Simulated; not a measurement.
# Molecular dynamics of C2H10N2Ti (part 1 of 2)

System: C2H10N2Ti, SMILES [CH3][Ti]([CH3])([NH2])[NH2].
Method: RKS PBE-d4/def2-SVP.

The geometry comes from this level: PBE0-D4/def2-TZVP. Figures and captions count atoms from 1; the log counts them from 0 in places.

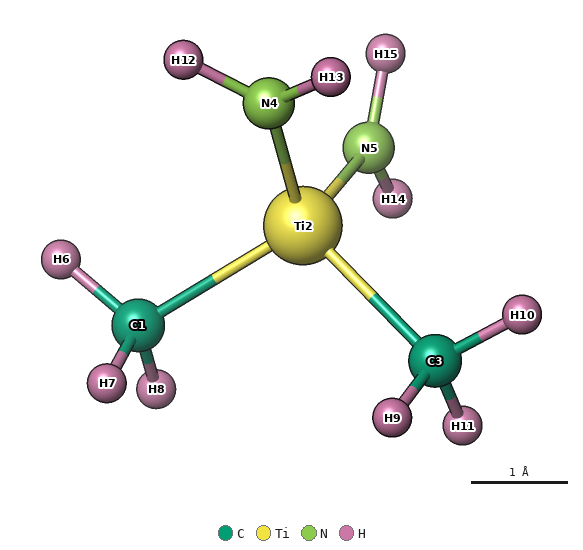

The structure as given in the input (ball-and-stick view, seen at a tilt; atoms are numbered from 1 in the order of the input). Sticks mark near contacts. Bond lengths as drawn: C–H 1.10 Å, C–Ti 2.08 Å, H–N 1.01 Å and N–Ti 1.88 Å.

Summary

```csv
quantity,value
outcome,finished
mean temperature over the second half,257 K
trajectory,"20 steps, 20 fs"
ensemble,nvt_nose_hoover
temperature in the input,500 K
time step,1 fs
potential energy (last step),−28313.9634 eV
mean-field energy (last step),−28313.6609 eV
dispersion energy (last step),−0.3025 eV
SCF solution under orbital rotations (last step),stable
largest force (length of the vector) (last step),3.424 eV/Å
dipole moment (last step),2.23 D
hardware,"4 threads of Arm Neoverse V2, 23 GiB of memory available, shared host"
wall time,36 s (CPU time 2.2 min)
peak memory,0.72 GiB
```

So short a trajectory is not equilibrated. The mean temperature stays far from the 500 K of the thermostat over the second half: the run isn't equilibrated.

Input
```yaml
crystal:
  periodic: [false, false, false]
  atoms:
    - {symbol: C, position_ang: [-1.849095, 0.147381, 0.567967]}
    - {symbol: Ti, position_ang: [0.118545, 0.194260, -0.093480]}
    - {symbol: C, position_ang: [0.965647, -1.631278, 0.417382]}
    - {symbol: N, position_ang: [1.064247, 1.628133, 0.673948]}
    - {symbol: N, position_ang: [0.097204, 0.318909, -1.971309]}
    - {symbol: H, position_ang: [-2.341653, 1.112200, 0.406333]}
    - {symbol: H, position_ang: [-1.860710, -0.079752, 1.640499]}
    - {symbol: H, position_ang: [-2.423753, -0.621874, 0.041317]}
    - {symbol: H, position_ang: [0.843266, -1.792231, 1.494940]}
    - {symbol: H, position_ang: [2.034111, -1.650163, 0.177212]}
    - {symbol: H, position_ang: [0.480675, -2.455269, -0.116659]}
    - {symbol: H, position_ang: [0.650079, 2.496347, 0.986443]}
    - {symbol: H, position_ang: [2.048069, 1.615905, 0.908260]}
    - {symbol: H, position_ang: [-0.365395, -0.366198, -2.555083]}
    - {symbol: H, position_ang: [0.516666, 1.032831, -2.548566]}
basis:
  gaussian: {orbitals: def2-SVP}
hamiltonian: {xc: {name: PBE}, dispersion: d4}
md: {timestep: 1 fs, n_steps: 20, ensemble: nvt_nose_hoover, temperature: 500, initial_velocities: maxwell_boltzmann, seed: 697}
```

Launched with:
```bash
dft run in.yaml --threads 4 --pin off --events-out ev --progress --plain --max-ram 11315MiB
```

Output
```
Functional definition: PBE
  name "PBE"
  cite "Perdew, Burke & Ernzerhof, Phys. Rev. Lett. 77, 3865 (1996) doi:10.1103/PhysRevLett.77.3865"
  parent pbe
  parameter kappa = 0.804
  parameter beta = 0.06672455060314922
  exchange = pbe_x(kappa = kappa, mu = beta*pi^2/3)
  correlation = pbe_c(beta = beta)
1620 factors; their error is unknown
mean field evaluation 1: about -28282.6074 eV, gradient 1.2e2 eV
mean field evaluation 2: about -27880.0187 eV, gradient 4.0e2 eV
mean field evaluation 4: about -28188.8326 eV, gradient 2.6e2 eV
mean field evaluation 8: about -28314.1949 eV, gradient 2.1e-1 eV
mean field -28314.19498592 eV, -1040.5274736818 hartree, gradient 2.2e-5 eV, S^2 0.000000; 0 other end points of the search recorded, 0 dependent functions left out
the calculation of the forces begins
reference -28314.19503939 eV, -1040.5274756469 hartree; 29, 29 occupied and 108, 108 virtual orbitals, 1620 factors
md step     0: t =     0.00 fs  T =   500.0 K  F+E_penalty+E_count = -28314.50531492 eV  E_kin = 0.840190 eV  conserved = -28313.66512493 eV  (48 SCF iters)
these checks for a lower state are left out or cut short: starts, cluster_reference, orbital_swaps, neighbouring_geometries, increment
1620 factors; their error is unknown
mean field evaluation 16: about -28314.0376 eV, gradient 9.4e-5 eV
mean field -28314.03760061 eV, -1040.5216898783 hartree, gradient 2.0e-5 eV, S^2 0.000000; 0 other end points of the search recorded, 0 dependent functions left out
[... from here on the field's lines of each further geometry are left out, up to the last ...]
md step     1: t =     1.00 fs  T =   416.6 K  F+E_penalty+E_count = -28314.34787604 eV  E_kin = 0.700105 eV  conserved = -28313.64777398 eV  (34 SCF iters, 3 dispersion substeps)
md step     2: t =     2.00 fs  T =   345.0 K  F+E_penalty+E_count = -28314.21708278 eV  E_kin = 0.579712 eV  conserved = -28313.63739664 eV  (34 SCF iters, 3 dispersion substeps)
md step     3: t =     3.00 fs  T =   361.1 K  F+E_penalty+E_count = -28314.25688528 eV  E_kin = 0.606756 eV  conserved = -28313.65021145 eV  (33 SCF iters, 3 dispersion substeps)
md step     4: t =     4.00 fs  T =   382.0 K  F+E_penalty+E_count = -28314.29933718 eV  E_kin = 0.641840 eV  conserved = -28313.65767336 eV  (34 SCF iters, 3 dispersion substeps)
md step     5: t =     5.00 fs  T =   342.1 K  F+E_penalty+E_count = -28314.22589715 eV  E_kin = 0.574813 eV  conserved = -28313.65138175 eV  (34 SCF iters, 3 dispersion substeps)
md step     6: t =     6.00 fs  T =   280.1 K  F+E_penalty+E_count = -28314.11462301 eV  E_kin = 0.470643 eV  conserved = -28313.64441464 eV  (35 SCF iters, 3 dispersion substeps)
md step     7: t =     7.00 fs  T =   254.2 K  F+E_penalty+E_count = -28314.07001702 eV  E_kin = 0.427195 eV  conserved = -28313.64341417 eV  (35 SCF iters, 3 dispersion substeps)
md step     8: t =     8.00 fs  T =   278.3 K  F+E_penalty+E_count = -28314.11336602 eV  E_kin = 0.467609 eV  conserved = -28313.64654961 eV  (35 SCF iters, 3 dispersion substeps)
md step     9: t =     9.00 fs  T =   324.1 K  F+E_penalty+E_count = -28314.19607781 eV  E_kin = 0.544575 eV  conserved = -28313.65256637 eV  (34 SCF iters, 3 dispersion substeps)
md step    10: t =    10.00 fs  T =   343.3 K  F+E_penalty+E_count = -28314.23119553 eV  E_kin = 0.576939 eV  conserved = -28313.65566161 eV  (34 SCF iters, 3 dispersion substeps)
md step    11: t =    11.00 fs  T =   321.4 K  F+E_penalty+E_count = -28314.18790667 eV  E_kin = 0.540035 eV  conserved = -28313.64965143 eV  (34 SCF iters, 3 dispersion substeps)
md step    12: t =    12.00 fs  T =   298.9 K  F+E_penalty+E_count = -28314.14850286 eV  E_kin = 0.502313 eV  conserved = -28313.64835817 eV  (34 SCF iters, 3 dispersion substeps)
md step    13: t =    13.00 fs  T =   289.3 K  F+E_penalty+E_count = -28314.13529968 eV  E_kin = 0.486215 eV  conserved = -28313.65166088 eV  (35 SCF iters, 3 dispersion substeps)
md step    14: t =    14.00 fs  T =   268.6 K  F+E_penalty+E_count = -28314.09979563 eV  E_kin = 0.451270 eV  conserved = -28313.65152789 eV  (35 SCF iters, 3 dispersion substeps)
md step    15: t =    15.00 fs  T =   233.1 K  F+E_penalty+E_count = -28314.03649802 eV  E_kin = 0.391729 eV  conserved = -28313.64819504 eV  (35 SCF iters, 3 dispersion substeps)
md step    16: t =    16.00 fs  T =   208.0 K  F+E_penalty+E_count = -28313.99066292 eV  E_kin = 0.349467 eV  conserved = -28313.64503410 eV  (35 SCF iters, 3 dispersion substeps)
md step    17: t =    17.00 fs  T =   214.4 K  F+E_penalty+E_count = -28314.00320285 eV  E_kin = 0.360309 eV  conserved = -28313.64716948 eV  (35 SCF iters, 3 dispersion substeps)
md step    18: t =    18.00 fs  T =   232.7 K  F+E_penalty+E_count = -28314.03967117 eV  E_kin = 0.390955 eV  conserved = -28313.65349761 eV  (35 SCF iters, 3 dispersion substeps)
md step    19: t =    19.00 fs  T =   220.0 K  F+E_penalty+E_count = -28314.01713521 eV  E_kin = 0.369738 eV  conserved = -28313.65273250 eV  (34 SCF iters, 3 dispersion substeps)
the calculation of the forces begins
reference -28313.66090908 eV, -1040.5078467201 hartree; 29, 29 occupied and 108, 108 virtual orbitals, 1620 factors
1620 factors; their error is unknown
mean field evaluation 160: about -28227.1475 eV, gradient 2.3e2 eV
mean field -28313.66085057 eV, -1040.5078445698 hartree, gradient 2.5e-5 eV, S^2 0.000000; 1 other end points of the search recorded, 0 dependent functions left out
the calculation of the forces begins
reference -28313.66090908 eV, -1040.5078467201 hartree; 29, 29 occupied and 108, 108 virtual orbitals, 1620 factors
md step    20: t =    20.00 fs  T =   194.9 K  F+E_penalty+E_count = -28313.96331263 eV  E_kin = 0.327514 eV  conserved = -28313.64168228 eV  (31 SCF iters, 3 dispersion substeps)
```

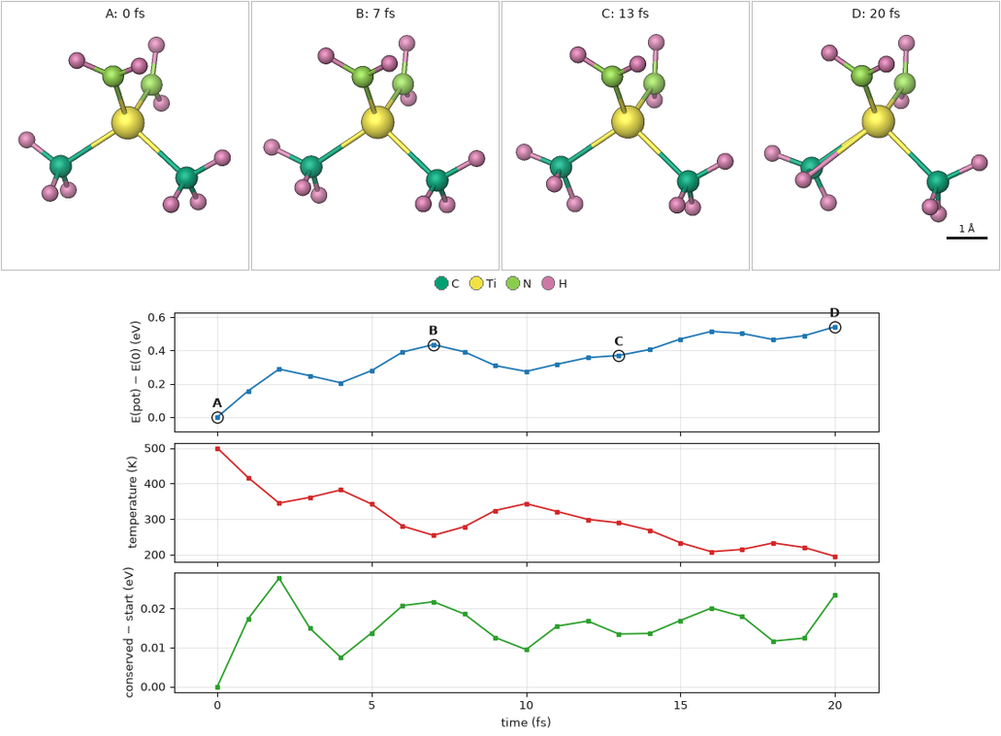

Frames of the molecular dynamics (ball-and-stick, seen at a tilt) above the curves, on which the letters mark them. The trajectory kept here has 21 frames over 20 fs. The temperature starts at 500 K, ranges from 195 to 500 K and averages 257 K over the second half. The potential energy ends 0.542 eV above its first value. The conserved quantity stays within 0.028 eV. After an unweighted best fit of the last frame on the first, the root-mean-square displacement is 0.28 Å, and H8 has moved furthest (0.52 Å).

```
Total energy: -28313.96337114 eV, -1040.5189619957 hartree
Atom 0 at    -1.868875     0.107149     0.568186 Å, force     0.820080     2.905684     0.141267 eV/Å
Atom 1 at     0.133710     0.228398    -0.093926 Å, force    -0.214463    -0.809828    -0.786687 eV/Å
Atom 2 at     0.914658    -1.731322     0.430498 Å, force    -0.203352    -0.556879    -0.387046 eV/Å
Atom 3 at     1.045878     1.668508     0.725094 Å, force    -1.639528    -1.589462    -0.946280 eV/Å
Atom 4 at     0.141975     0.305166    -2.048353 Å, force     1.391270     0.760580     3.034663 eV/Å
Atom 5 at    -2.697685     0.866311     0.403077 Å, force     0.586394    -0.830443    -0.142743 eV/Å
Atom 6 at    -1.576985     0.193498     1.627248 Å, force     0.122994     0.232187     0.660243 eV/Å
Atom 7 at    -2.107872    -0.907677     0.481796 Å, force    -1.037690    -2.272774    -0.648797 eV/Å
Atom 8 at     1.021311    -1.939015     1.530473 Å, force     0.103332     0.395020    -0.247922 eV/Å
Atom 9 at     1.933255    -1.901832    -0.073423 Å, force    -1.026632     0.035647     0.402173 eV/Å
Atom 10 at     0.161277    -2.550623     0.101200 Å, force     0.913901     0.942779    -0.026163 eV/Å
Atom 11 at     0.627733     2.573328     0.709519 Å, force    -0.505268     1.312324     0.113527 eV/Å
Atom 12 at     2.000738     1.706713     0.952557 Å, force     2.028971     0.133572     0.568663 eV/Å
Atom 13 at    -0.572411    -0.163105    -2.536701 Å, force    -1.360941    -0.861443    -1.239024 eV/Å
Atom 14 at     0.548238     1.094510    -2.538895 Å, force     0.020932     0.203036    -0.495873 eV/Å
Dipole moment:     0.104803     0.434254    -0.125692 e Å
```

Trajectory as extended XYZ (Å, eV, eV/Å), 21 frames, from step=0 to step=20
```
15
Properties=species:S:1:pos:R:3:forces:R:3 step=0 time_fs=0.0 energy=-28314.50531 temperature=500.0
C    -1.8491    0.1474    0.5680    0.3180   0.0230  -0.1672
Ti    0.1185    0.1943   -0.0935    0.0806   0.1296   0.0362
C     0.9656   -1.6313    0.4174   -0.1257   0.3053  -0.1429
N     1.0642    1.6281    0.6739   -0.3812  -0.5728  -0.3973
N     0.0972    0.3189   -1.9713    0.0508   0.0163   0.7738
H    -2.3417    1.1122    0.4063   -0.2412   0.4872  -0.0842
H    -1.8607   -0.0798    1.6405    0.0294  -0.1121   0.5294
H    -2.4238   -0.6219    0.0413   -0.2747  -0.3873  -0.2690
H     0.8433   -1.7922    1.4949   -0.0753  -0.0488   0.5358
H     2.0341   -1.6502    0.1772    0.5357  -0.0035  -0.1236
H     0.4807   -2.4553   -0.1167   -0.2502  -0.4001  -0.2716
H     0.6501    2.4963    0.9864   -0.2927   0.5768   0.2010
H     2.0481    1.6159    0.9083    0.6613  -0.0235   0.1488
H    -0.3654   -0.3662   -2.5551   -0.3122  -0.4650  -0.3587
H     0.5167    1.0328   -2.5486    0.2776   0.4748  -0.4107
15
Properties=species:S:1:pos:R:3:forces:R:3 step=1 time_fs=1.0 energy=-28314.34788 temperature=416.6
C    -1.8479    0.1490    0.5677   -0.0208  -1.5008  -0.1311
Ti    0.1198    0.1973   -0.0916    0.0516  -0.0286  -0.1764
C     0.9631   -1.6421    0.4191   -0.2915   1.1622   0.3535
N     1.0635    1.6290    0.6772   -1.3281  -1.2355  -0.9059
N     0.0988    0.3161   -1.9785    0.6055   0.8049   1.3035
H    -2.3743    1.0719    0.4041   -0.5505   1.1702  -0.1678
H    -1.8302   -0.0627    1.6632   -0.0297  -0.0634  -0.0889
H    -2.4498   -0.6574    0.0360    0.4794   0.4178   0.4231
H     0.8618   -1.7864    1.4998   -0.1211  -0.1062   0.5426
H     2.0090   -1.6660    0.1641    1.2040   0.0350  -0.2700
H     0.4848   -2.4377   -0.1113   -0.7542  -1.1158  -0.6524
H     0.6619    2.4901    0.9665   -0.7437   1.3436   0.4235
H     2.0200    1.6298    0.9048    2.0797  -0.1029   0.4514
H    -0.3643   -0.3254   -2.5740   -0.8944  -1.2838  -0.8902
H     0.5078    1.0293   -2.5688    0.3140   0.5033  -0.2149
15
Properties=species:S:1:pos:R:3:forces:R:3 step=2 time_fs=2.0 energy=-28314.21708 temperature=345.0
C    -1.8466    0.1494    0.5674   -0.3261  -2.2191   0.0073
Ti    0.1210    0.2003   -0.0898    0.0067  -0.1905  -0.3769
C     0.9604   -1.6521    0.4210   -0.2827   1.6155   0.7105
N     1.0619    1.6291    0.6798   -1.5880  -1.2668  -0.9474
N     0.1008    0.3138   -1.9847    0.8233   1.1257   1.1526
H    -2.4122    1.0428    0.4002   -0.6238   1.3526  -0.1637
H    -1.7999   -0.0462    1.6850   -0.1159  -0.0264  -0.6392
H    -2.4712   -0.6890    0.0347    0.9876   0.9252   0.8553
H     0.8793   -1.7816    1.5099   -0.1418  -0.1481   0.3573
H     1.9954   -1.6814    0.1483    1.4446   0.0618  -0.3259
H     0.4816   -2.4309   -0.1121   -1.0234  -1.4464  -0.7868
H     0.6666    2.4967    0.9506   -0.8407   1.4464   0.4134
H     2.0119    1.6427    0.9057    2.4662  -0.1320   0.5259
H    -0.3718   -0.2969   -2.6013   -1.0320  -1.4328  -0.8895
H     0.5020    1.0305   -2.5912    0.2458   0.3349   0.1072
15
Properties=species:S:1:pos:R:3:forces:R:3 step=3 time_fs=3.0 energy=-28314.25688 temperature=361.1
C    -1.8457    0.1480    0.5671   -0.7435  -2.0593   0.0812
Ti    0.1222    0.2033   -0.0881   -0.0530  -0.3537  -0.5663
C     0.9574   -1.6607    0.4236   -0.1117   1.4681   0.6430
N     1.0592    1.6282    0.6817   -0.8550  -0.5379  -0.4663
N     0.1033    0.3123   -1.9902    0.5478   0.8633   0.3122
H    -2.4560    1.0267    0.3948   -0.3313   0.9764  -0.0532
H    -1.7708   -0.0300    1.7007   -0.2097  -0.0164  -0.9921
H    -2.4832   -0.7116    0.0417    1.2448   1.1334   1.0469
H     0.8953   -1.7781    1.5234   -0.1481  -0.1852   0.0627
H     1.9956   -1.6963    0.1295    1.1245   0.0796  -0.2365
H     0.4687   -2.4379   -0.1205   -0.9010  -1.1880  -0.5264
H     0.6633    2.5171    0.9386   -0.5447   0.7906   0.1942
H     2.0274    1.6544    0.9116    1.4759  -0.1435   0.2944
H    -0.3891   -0.2821   -2.6372   -0.6298  -0.9102  -0.2367
H     0.4985    1.0350   -2.6125    0.1348   0.0828   0.4429
15
Properties=species:S:1:pos:R:3:forces:R:3 step=4 time_fs=4.0 energy=-28314.29934 temperature=382.0
C    -1.8453    0.1449    0.5668   -1.1977  -1.3536   0.0576
Ti    0.1235    0.2062   -0.0865   -0.1218  -0.5109  -0.7470
C     0.9543   -1.6682    0.4267    0.1333   0.9095   0.1984
N     1.0559    1.6270    0.6833    0.2597   0.5206   0.1768
N     0.1063    0.3114   -1.9954    0.0406   0.3812  -0.6807
H    -2.5031    1.0199    0.3888    0.2032   0.3322   0.1103
H    -1.7436   -0.0140    1.7069   -0.2896  -0.0318  -1.1063
H    -2.4833   -0.7235    0.0586    1.2819   1.0824   1.0427
H     0.9099   -1.7765    1.5375   -0.1498  -0.2217  -0.2383
H     2.0066   -1.7105    0.1083    0.4341   0.0931  -0.0317
H     0.4472   -2.4562   -0.1340   -0.4824  -0.5262   0.0069
H     0.6547    2.5451    0.9285   -0.0910  -0.1730  -0.0686
H     2.0570    1.6646    0.9204   -0.0506  -0.1674  -0.0524
H    -0.4125   -0.2761   -2.6754   -0.0128  -0.2024   0.6419
H     0.4963    1.0402   -2.6295    0.0429  -0.1322   0.6904
15
Properties=species:S:1:pos:R:3:forces:R:3 step=5 time_fs=5.0 energy=-28314.22590 temperature=342.1
C    -1.8459    0.1408    0.5666   -1.4713  -0.4343  -0.0104
Ti    0.1246    0.2090   -0.0850   -0.1922  -0.6516  -0.9202
C     0.9513   -1.6749    0.4299    0.3595   0.3013  -0.3603
N     1.0527    1.6261    0.6851    1.1271   1.4064   0.6532
N     0.1092    0.3108   -2.0012   -0.4148  -0.0276  -1.3302
H    -2.5482    1.0163    0.3840    0.7458  -0.2506   0.2550
H    -1.7193    0.0018    1.7025   -0.3362  -0.0629  -0.9811
H    -2.4711   -0.7250    0.0856    1.1016   0.7678   0.8593
H     0.9232   -1.7770    1.5494   -0.1514  -0.2551  -0.4668
H     2.0218   -1.7237    0.0869   -0.3008   0.1038   0.2032
H     0.4210   -2.4796   -0.1473    0.0015   0.1793   0.5542
H     0.6453    2.5715    0.9177    0.2828  -0.9645  -0.2471
H     2.0861    1.6733    0.9286   -1.2549  -0.1966  -0.3206
H    -0.4360   -0.2720   -2.7075    0.4926   0.3135   1.3192
H     0.4945    1.0442   -2.6400    0.0106  -0.2290   0.7926
```
